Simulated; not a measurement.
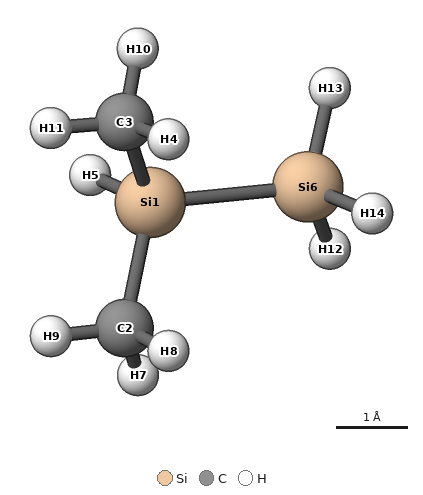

Fig. 1: The input geometry (ball-and-stick view, seen at a tilt; atoms are numbered from 1 in the order of the input).

**C2H10Si2: single-point calculation**

System: C2H10Si2.
Method: RKS PBE0-D4/def2-TZVPP.

The geometry is the reactant side of a reaction. The reaction was set up to form C2–H4 and to break Si1–C2 and C3–H4 (atoms counted from 1 in the order of the input); sticks are drawn by distance alone. The geometry comes from this level: PBE0-D4/def2-TZVP.

### Output
```
Functional definition: PBE0
  name "PBE0"
  cite "Adamo & Barone, J. Chem. Phys. 110, 6158 (1999) doi:10.1063/1.478522"
  cite "Perdew, Burke & Ernzerhof, Phys. Rev. Lett. 77, 3865 (1996) doi:10.1103/PhysRevLett.77.3865"
  parent pbe
  parameter a = 0.25
  parameter kappa = 0.804
  parameter beta = 0.06672455060314922
  exchange = (1 - a)*pbe_x(kappa = kappa, mu = beta*pi^2/3) + a*exact_x
  correlation = pbe_c(beta = beta)
1532 factors; their error is unknown
mean field evaluation 1: about -17975.3986 eV, gradient 6.5e1 eV
mean field evaluation 2: about -17971.9463 eV, gradient 6.9e1 eV
mean field evaluation 4: about -17984.7156 eV, gradient 2.0e0 eV
mean field evaluation 8: about -17984.7228 eV, gradient 6.2e-2 eV
mean field evaluation 16: about -17984.7473 eV, gradient 3.8e-5 eV
mean field -17984.74725685 eV, -660.9272711897 hartree, gradient 3.8e-5 eV, S^2 0.000000; 0 other end points of the search recorded, 0 dependent functions left out
reference -17984.74729510 eV, -660.9272725954 hartree; 25, 25 occupied and 261, 261 virtual orbitals, 1532 factors
Total energy: -17984.99732045 eV, -660.9364608575 hartree
```

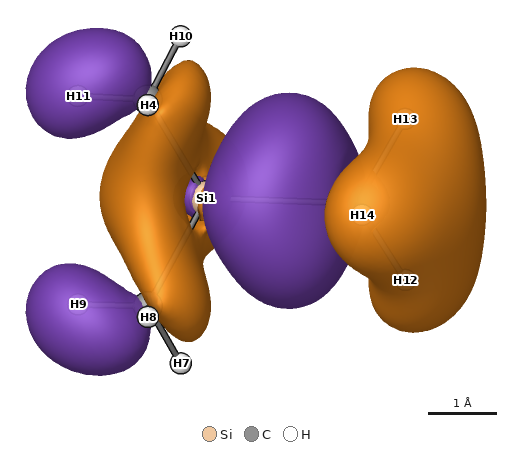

Fig. 2: The HOMO at ±0.06 Å⁻³ᐟ² (orange and purple are the two phases), seen face on. By Hirshfeld shares it lies mainly on Si6 (35 %) and Si1 (30 %). Its energy is −7.74 eV.

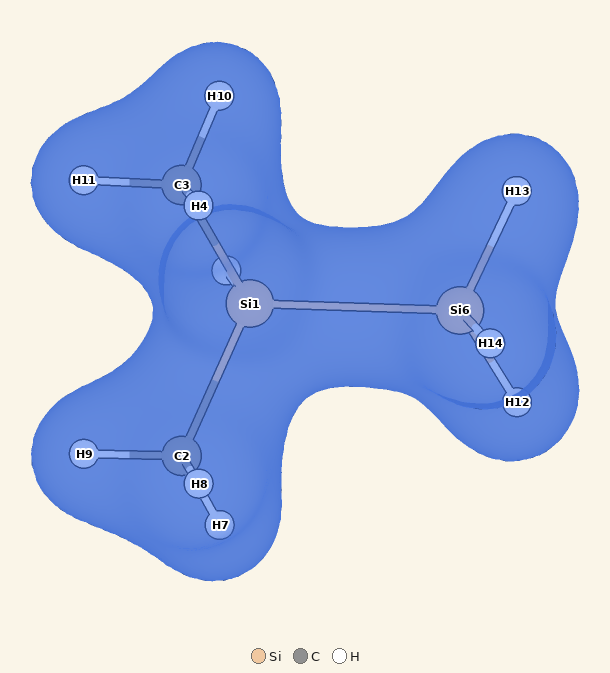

Fig. 3: Isosurface of the total electron density at 0.2 e/Å³ (blue), seen at a tilt. At this value the surface is in one piece. On the grid the lowest density along these lines, outside the cores, is 0.8 e/Å³ (C–Si, 1.88 Å), 0.64 e/Å³ (Si–Si, 2.34 Å), 1.9 e/Å³ (C–H, 1.09 Å) and 0.78 e/Å³ (Si–H, 1.49 Å).

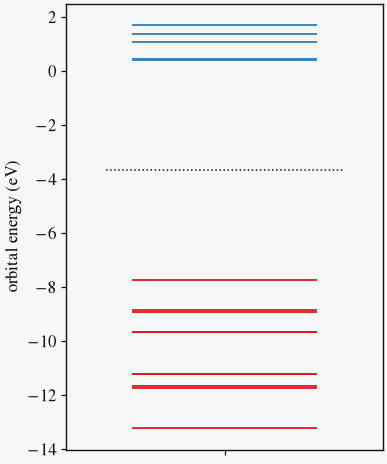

Fig. 4: Orbital energies near the frontier; the dotted line parts filled from empty levels, and levels within 0.02 eV of each other stand side by side. Highest filled −7.74 eV, lowest empty 0.39 eV, 8.13 eV apart.

The run was set up as follows.

### Input
```yaml
crystal:
  periodic: [false, false, false]
  atoms:
    - {symbol: Si, position_ang: [-0.138427, 0.544400, 0.008017]}
    - {symbol: C, position_ang: [1.547667, 0.632093, 0.828499]}
    - {symbol: C, position_ang: [0.032255, 0.286709, -1.843564]}
    - {symbol: H, position_ang: [0.545026, -0.653683, -2.060386]}
    - {symbol: H, position_ang: [-0.865581, 1.825741, 0.254780]}
    - {symbol: Si, position_ang: [-1.406394, -1.186280, 0.951481]}
    - {symbol: H, position_ang: [1.455461, 0.804313, 1.903123]}
    - {symbol: H, position_ang: [2.101033, -0.298893, 0.682062]}
    - {symbol: H, position_ang: [2.139729, 1.447675, 0.404949]}
    - {symbol: H, position_ang: [-0.945276, 0.258129, -2.329926]}
    - {symbol: H, position_ang: [0.610023, 1.098506, -2.293393]}
    - {symbol: H, position_ang: [-1.581275, -0.992339, 2.418434]}
    - {symbol: H, position_ang: [-2.759157, -1.264501, 0.331561]}
    - {symbol: H, position_ang: [-0.735084, -2.501868, 0.744264]}
basis:
  gaussian: {orbitals: def2-TZVPP}
hamiltonian: {xc: pbe0, dispersion: d4}
output: {orbitals: {seedname: orbitals}}
```

Run as:
```bash
dft run in.yaml --threads 8 --pin off --events-out ev --progress --plain --max-ram 19148MiB
```

### Summary

- outcome: converged
- total energy: −17984.9973 eV
- mean-field energy: −17984.7473 eV
- dispersion energy: −0.2500 eV
- SCF solution under orbital rotations: stable
- HOMO: −7.74 eV
- LUMO: 0.39 eV
- hardware: 8 threads of Arm Neoverse V2, 23 GiB of memory available, shared host
- wall time: 1.7 s (CPU time 12 s)
- peak memory: 0.77 GiB
